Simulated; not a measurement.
# The hydrogen on a lattice site H_F in MgF2 (P4_2/mnm) at charge −1, part 2 of 3

Aim: the structure, spin and electronic states of H_F in MgF2 (P4_2/mnm) with charge −1. The model is a cell of 72 host atoms with 1 F taken out and 1 H put in.

Plane-wave PAW DFT, PBEsol and r2SCAN; relaxation and single points of a defect supercell at fixed charge in a uniform background.

So far: The structure; Geometry, PBEsol.

## 2. Geometry, PBEsol (continued)

Level of this step: plane-wave PAW DFT, PBEsol; relaxation of all atoms of a defect supercell at fixed charge in a uniform background; PAW set soft_1.

Relaxation path:

| step | energy less that of the first step (eV) | largest force component (eV/Å) |
| --- | --- | --- |
| 1 | 0.0000 | 0.7801 |
| 2 | -0.3547 | 0.5542 |
| 3 | -0.7140 | 0.0293 |
| 4 | -0.7149 | 0.0049 |

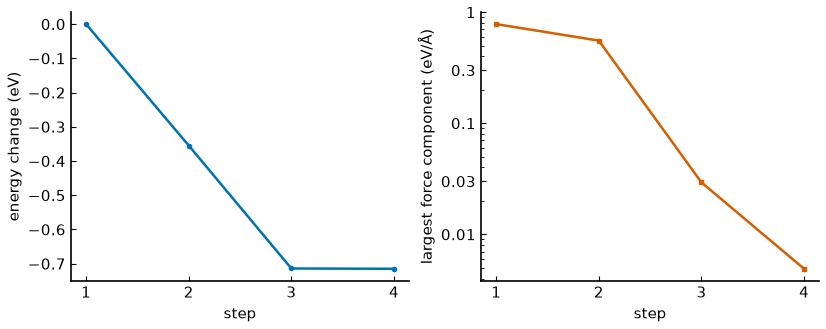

Energy and largest force along the relaxation.

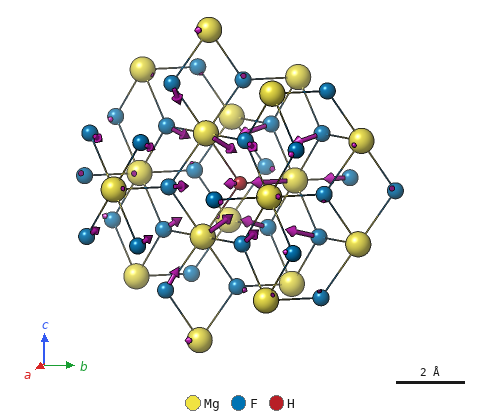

Displacements in the relaxation from the typed sites near the centre, exaggerated, the mean shift taken out; the longest in the cell stands for 0.03 Å.

The atoms that moved most (Å, from the sites as typed, ahead of the random displacement, the mean shift of all atoms taken out):

| atom | dx | dy | dz | length |
| --- | --- | --- | --- | --- |
| Mg25 | 0.021 | -0.021 | 0.000 | 0.030 |
| F35 | 0.017 | -0.016 | -0.005 | 0.024 |
| F27 | 0.016 | -0.017 | 0.005 | 0.024 |
| Mg62 | -0.015 | 0.013 | 0.011 | 0.022 |
| Mg68 | -0.013 | 0.014 | -0.011 | 0.022 |
| F29 | 0.015 | -0.013 | 0.006 | 0.021 |
| F33 | 0.013 | -0.015 | -0.006 | 0.021 |
| F30 | 0.012 | -0.013 | 0.000 | 0.018 |

The largest force component ends at 0.0049 eV/Å, within the tolerance of 0.02 eV/Å. The energy fell by 0.71 eV, counted from the randomly displaced start.

Neighbours of H28 at the end:

| atom | distance (Å) |
| --- | --- |
| Mg25 | 1.972 |
| Mg68 | 1.975 |
| Mg62 | 1.975 |
| F48 | 2.556 |
| F65 | 2.807 |
| F15 | 2.807 |
| F71 | 2.810 |
| F9 | 2.810 |
| F27 | 2.811 |
| F35 | 2.812 |
| F33 | 2.813 |
| F29 | 2.814 |

## 3. Levels and charges at this geometry

Defect states can disperse in a cell of this size, so the energy is taken again at a 2×2×2 shifted mesh, on the relaxed structure. This run also reports how far each state near the gap is spread, and the spin density at the nuclei.

The sampling is now a 2×2×2 shifted mesh.

qm1_M1.point/input.yaml

```yaml
crystal:
  checkpoint: "../qm1_M1.relax.run"
  host: checkpoint
total_charge: -1
basis:
  ecutwfc: 420
  xc_grid: 2
hamiltonian:
  xc: pbesol
  pseudopotentials: { kind: paw, paw: { folder: soft_1 }, xc_functional: pbe }
kpoints:
  mp_grid: { grid: [2, 2, 2], shift: [0.5, 0.5, 0.5] }
magnetization:
  spin_polarized: true
  initial_magnetization: 1
  spin_locking: { lock_magnetization: hard }
scf:
  occupations: { method: fermi_dirac, width: 0.01 }
  max_iter: 60
output:
  forces: true
  eigenvalues: true
  charged_corrections:
    epsilon: [2.03, 2.03, 2.06]
    static_epsilon: [5.73, 5.73, 4.84]
    defect_position: [0.401731, 0.598269, 0.5]
  eigenstates: { localisation: true }
  populations: true
  efg: {}
  band_densities: [{ bands: [v1, v1] }, { bands: [c1, c1] }]
  write_density: true
  write_potential: true
  volumetric_format: npy
  elf: true
checkpoint:
  read: "../qm1_M1.relax.run"
  write: "../qm1_M1.point.run"
  compress: false
  write_wavefunctions: false
  write_every: 100000
```

Launch:

```
$ dft run input.yaml --threads 4 --pin off --max-ram 7536MiB --backend cpu --events-out ev --progress --plain --runs-dir out
```

Numbers of over 12 decimals in the logs are rounded to 6 here.

The log of the run:

```text
[...]
crystal.checkpoint: the structure is that of <dir>, a `relax` run, at its step 4: its result, under pbesol at a charge of -1 e; 72 atoms read, 0 with a starting moment; crystal.structure_sha256 for this input is
[...]
Crystal: 72 atoms, lattice volume = 791.292 Å³
Basis set: ecut = 420 eV, 15483 PW (Γ), exchange–correlation on 128×128×128 points (8 copies of the dense FFT grid, shifted against one another)
Bands: 358, of which v1, the nominal top of the filled ones, is band 286 counted from 1 (285 counted from 0)
Symmetry: 1 space group operations
[...]
k-points: 4 of 8 (time reversal used)
[...]
Stability of the state it starts from, as read at its close in the collinear treatment: not read negative (Ritz values of 1 − χ₀K, real part plus size of imaginary part, from 1.0 to 1.2, by its mixing steps under no symmetry); [...]
Starting moments: Σ|m| = 1 μB on 72 of 72 sites; this step starts from the density that it was given
[...]
iter 1 solved again at ethr=1.29e-7 eV; its pass at ethr=3.10e-3 eV (dr2=7.36e-4 eV) is discarded
[...]
SCF iter   7: F=-83634.019743 eV  HF=-83634.019743 eV  |F-HF|=2.30e-9  |Δ(HF+E_count)|=   1.01e-8  Δρ=4.67e-7 (↑3.98e-7 ↓4.67e-7)  dr2=3.51e-9  dr2_m=5.07e-11  M=1.000 μB ∫|m|=1.014 μB  ethr=2.14e-12  ⟨swp⟩=6.5  Hψ=13552  notcnv=0
SCF 1 converged in 7 iterations: F = -83634.019743 eV  dr2 = 3.51e-9
[...]
SCF converged after 7 iterations
[...]
Magnetization: 1.0000 μB (286.0000 up, 285.0000 down)
Absolute magnetization: 1.0154 μB (∫|ρ↑−ρ↓|, with the PAW one-centre terms)
[...]
Per-site moments (μB) at R_I (Å): [(0.00399302, 0.820903), (0.0046387, 0.821128), (0.00243981, 0.820524), [... 69 left out ...]
Free energy (F): -83634.019743 eV
[...]
Internal energy: -83634.019743 eV  (E = F + TS)
E sigma→0 (E₀):  -83634.019743 eV
Fermi energy:    9.623220 (↑ 10.095773, ↓ 6.647309) eV
[...]
--- Forces (eV/Å), atoms counted from 1 ---
  atom   1  Mg     0.00251320    -0.00814484    -0.00709397
  atom   2  Mg     0.00168627    -0.00132542    -0.00086652
  [... 22 atoms left out ...]
  atom  25  Mg    -0.01111229     0.01041217     0.00130795
  [... 1 atom left out ...]
  atom  27  F      0.00102599     0.00074842     0.00263379
  atom  28  H      0.00007523    -0.00074323    -0.00050221
  atom  29  F      0.00164014    -0.01597978    -0.00461068
  [... 3 atoms left out ...]
  atom  33  F      0.01745548    -0.00143899     0.00314977
  [... 1 atom left out ...]
  atom  35  F     -0.00012220    -0.00000760    -0.00186707
  [... 12 atoms left out ...]
  atom  48  F      0.00034475     0.00050581     0.00052800
  [... 13 atoms left out ...]
  atom  62  Mg     0.01556242     0.00152656    -0.00100652
  [... 2 atoms left out ...]
  atom  65  F      0.00058881     0.00324121     0.00806263
  [... 2 atoms left out ...]
  atom  68  Mg    -0.00471039    -0.01582290     0.00209677
  [... 4 atoms left out ...]
  max |Σ_I F_I| component: 1.07e-6 eV/Å
--- PAW observables at the nuclei: V_zz in 10²¹ V/m², potentials from the cell's mean, atoms counted from 1 ---
  [... 48 lines on atoms farther from the defect left out ...]
  atom  25  Mg V_zz =    -0.702722   η = 0.3792   by run symmetry: allowed
            electrostatic potential = -1099.968247 V   contact ρ = 7791.052106 e/Å³   contact ρ_s (e/Å³): all electrons +0.209074, valence +0.209274
  [... 2 lines on atoms farther from the defect left out ...]
  atom  27  F  V_zz =    -4.933713   η = 0.3295   by run symmetry: allowed
[...]
atom  28  H  V_zz =    -0.493360   η = 0.6043   by run symmetry: allowed
[...]
atom  29  F  V_zz =    -4.925300   η = 0.3291   by run symmetry: allowed
[...]
atom  33  F  V_zz =    -4.925942   η = 0.3289   by run symmetry: allowed
[...]
atom  35  F  V_zz =    -4.934573   η = 0.3297   by run symmetry: allowed
[...]
atom  48  F  V_zz =    -5.051154   η = 0.4347   by run symmetry: allowed
[...]
atom  62  Mg V_zz =    +0.787780   η = 0.1782   by run symmetry: allowed
[...]
atom  65  F  V_zz =    -4.993320   η = 0.3474   by run symmetry: allowed
[...]
atom  68  Mg V_zz =    +0.788046   η = 0.1782   by run symmetry: allowed
[...]
F Makov-Payne    = n/a  (the rows are of the electrons' constant alone; dft place-levels tells what screens the charge)
[...]
--- Band table (eV; the first three rows and the last of 8) ---
[...]
[... further k-points left out ...]
--- Löwdin populations: 72 sites ---
  site symbol       q [e]    m [muB]
     0     Mg      8.3791     0.0347
     1     Mg      8.3842     0.0400
  [... 22 atoms left out ...]
    24     Mg      8.3986     0.0160
  [... 1 atom left out ...]
    26      F      7.7810     0.0036
    27      H      1.6743     0.0112
    28      F      7.7810     0.0036
  [... 3 atoms left out ...]
    32      F      7.7810     0.0036
  [... 1 atom left out ...]
    34      F      7.7810     0.0036
  [... 12 atoms left out ...]
    47      F      7.7815     0.0031
  [... 13 atoms left out ...]
    61     Mg      8.3960     0.0152
  [... 2 atoms left out ...]
    64      F      7.7815     0.0036
  [... 2 atoms left out ...]
    67     Mg      8.3960     0.0152
  [... 4 atoms left out ...]
  spilling = 0.004392 (of n_electrons = 571.000000)
--- Band densities, each state counted as filled ---
  window                                       electrons  max residual (eV)  cut levels
  bands: [v1, v1]                    1.000000 + 1.000000             1.8e-4           0
  bands: [c1, c1]                    1.000000 + 1.000000             2.6e-4           0
```

Wall time 5.5 min (4 threads of Arm Neoverse N1, shared host); peak memory 5.3 GiB; 22 min of CPU time.

Reading the cycles: dr2 is the Hartree energy of the density residual (eV), the measure of convergence; HF is the Harris–Foulkes estimate of the energy, which meets the free energy F at convergence.

Under PBEsol at a 2×2×2 shifted mesh the largest force component on this structure is 0.02 eV/Å.

States next to the filling edge at the first k-point, on the run's own zero (eigenstates.tsv). The participation number counts the atoms that a state is spread over, of 72; bands count from 0.

| spin | band | energy (eV) | occupation | participation | largest share on | share |
| --- | --- | --- | --- | --- | --- | --- |
| down | 279 | 1.737 | 1.00 | 34.3 | F30 | 0.05 |
| down | 280 | 1.784 | 1.00 | 28.6 | F72 | 0.06 |
| down | 281 | 1.802 | 1.00 | 35.2 | F24 | 0.04 |
| down | 282 | 1.810 | 1.00 | 35.1 | F17 | 0.06 |
| down | 283 | 2.004 | 1.00 | 45.5 | F52 | 0.03 |
| down | 284 | 3.637 | 1.00 | 2.2 | H28 | 0.67 |
| down | 285 | 9.661 | 0.00 | 69.4 | F40 | 0.02 |
| down | 286 | 10.657 | 0.00 | 55.8 | Mg25 | 0.04 |
| down | 287 | 10.705 | 0.00 | 52.2 | H28 | 0.04 |
| down | 288 | 11.079 | 0.00 | 52.2 | F6 | 0.04 |
| down | 289 | 11.617 | 0.00 | 30.4 | H28 | 0.12 |
| up | 280 | 1.776 | 1.00 | 28.7 | F72 | 0.06 |
| up | 281 | 1.794 | 1.00 | 35.3 | F48 | 0.04 |
| up | 282 | 1.801 | 1.00 | 35.2 | F17 | 0.06 |
| up | 283 | 1.997 | 1.00 | 45.6 | F52 | 0.03 |
| up | 284 | 3.609 | 1.00 | 2.2 | H28 | 0.67 |
| up | 285 | 9.591 | 1.00 | 69.2 | F40 | 0.02 |
| up | 286 | 10.597 | 0.00 | 56.4 | Mg25 | 0.04 |
| up | 287 | 10.645 | 0.00 | 52.8 | H28 | 0.04 |
| up | 288 | 11.012 | 0.00 | 52.0 | F6 | 0.04 |
| up | 289 | 11.565 | 0.00 | 32.1 | H28 | 0.11 |
| up | 290 | 11.643 | 0.00 | 55.8 | H28 | 0.06 |

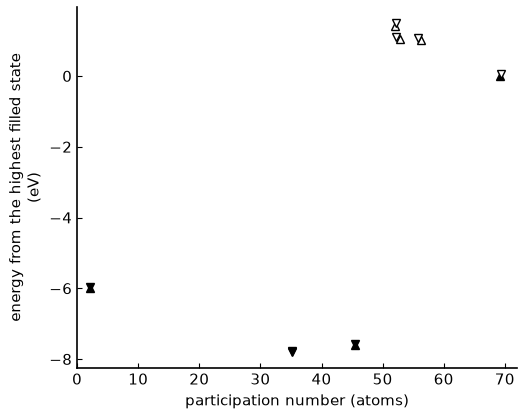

States next to the filling edge at the first k-point: energy against spread. Filled marks are occupied, open marks empty; triangles up and down are the spins.

Under PBEsol at the first k-point of a 2×2×2 shifted mesh, the highest filled state is spin up, spread over 69 of 72 atoms, and the lowest empty one, 0.07 eV above it, is spin down, spread over 69 of 72 atoms.

Löwdin populations of the atoms near the centre, and their excess over far atoms of the same element, which can also hold differences between inequivalent host sites (the log counts sites from 0):

| atom | distance from the centre (Å) | electrons | excess |
| --- | --- | --- | --- |
| H28 | 0.01 | 1.674 | - |
| Mg25 | 1.96 | 8.399 | 0.018 |
| Mg68 | 1.98 | 8.396 | 0.016 |
| Mg62 | 1.99 | 8.396 | 0.016 |
| F48 | 2.57 | 7.782 | 0.001 |
| F33 | 2.80 | 7.781 | 0.001 |
| F27 | 2.80 | 7.781 | 0.001 |
| F35 | 2.80 | 7.781 | 0.001 |

The atoms' spheres hold 0.21 of the 1 μB, none over 0.01 μB.

Contact couplings A = (2/3) μ0 ge μB gN μN ρs / (2S h), for each element's most abundant magnetic isotope:

| atom | isotope | distance from the centre (Å) | contact spin density (e/Å³) | A (MHz) |
| --- | --- | --- | --- | --- |
| F40 | 19F | 7.24 | 0.590 | 368.0 |
| F52 | 19F | 7.23 | 0.590 | 367.8 |
| F5 | 19F | 6.61 | 0.574 | 358.0 |
| F57 | 19F | 6.60 | 0.574 | 357.8 |
| F39 | 19F | 6.60 | 0.573 | 357.0 |
| F41 | 19F | 6.60 | 0.572 | 356.8 |
| F46 | 19F | 6.56 | 0.550 | 342.7 |
| F24 | 19F | 5.02 | 0.545 | 340.1 |
| F36 | 19F | 5.01 | 0.545 | 339.8 |
| F58 | 19F | 5.56 | 0.524 | 326.4 |

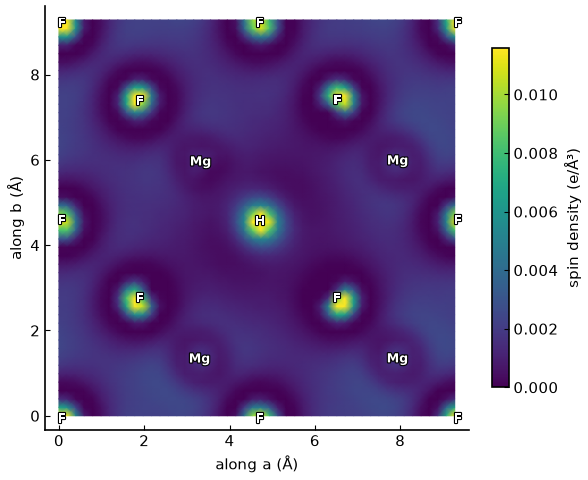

Spin density in the ab plane at fractional z = 0.500, through the centre, with atoms of Mg and F and H within 0.45 Å of it.

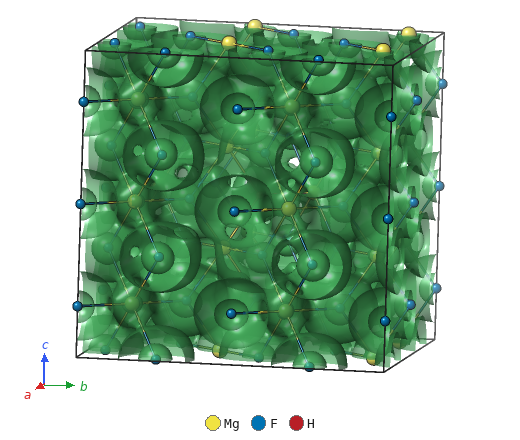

Surface of spin density = 0.0013 e/Å³, which holds about 70 % of the integral of its size. Bonds to atoms that aren't drawn are left out.

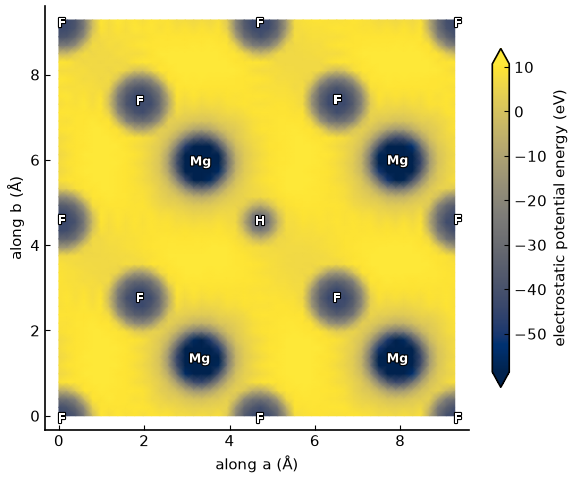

Electrostatic potential energy in the ab plane at fractional z = 0.500, through the centre, with atoms of Mg and F and H within 0.45 Å of it. With pseudopotentials it is smooth inside the atoms' cores, unlike the true potential.

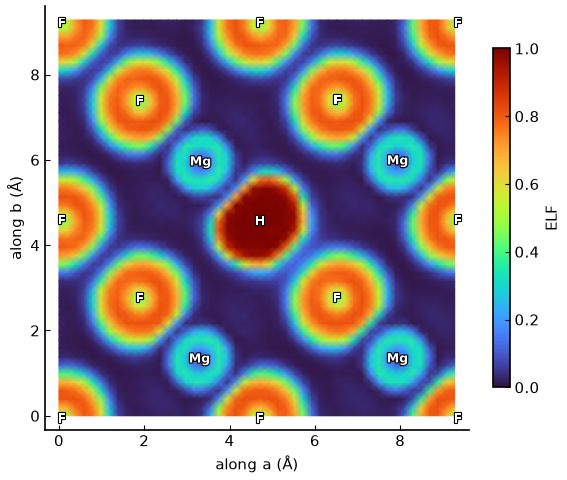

ELF in the ab plane at fractional z = 0.500, through the centre, with atoms of Mg and F and H within 0.45 Å of it. It is the smooth field of the valence electrons, not physical close to the nuclei.

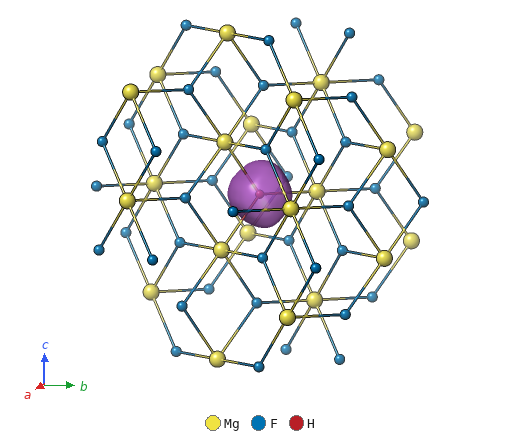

Surface of ELF = 0.85. Atoms within 5.5 Å of the centre are drawn.

(Continued in part 3 of 3.)

[Logs are printed without paths, hosts, clocks, repeated set-up lines and the standing remarks that a program may print on its own settings, such as how far it seeks lower states.]

[Hosts, paths, dates, database ids (printed as entryN), source tags and the programs' standing remarks are cut or masked in the printed files.]

[A defect's name tells the site on which it was built; relaxed atoms can leave that site.]

[For some hosts the program warned that the k-mesh of the response run may be too coarse for force constants and the static dielectric constant; such warnings are not shown here.]
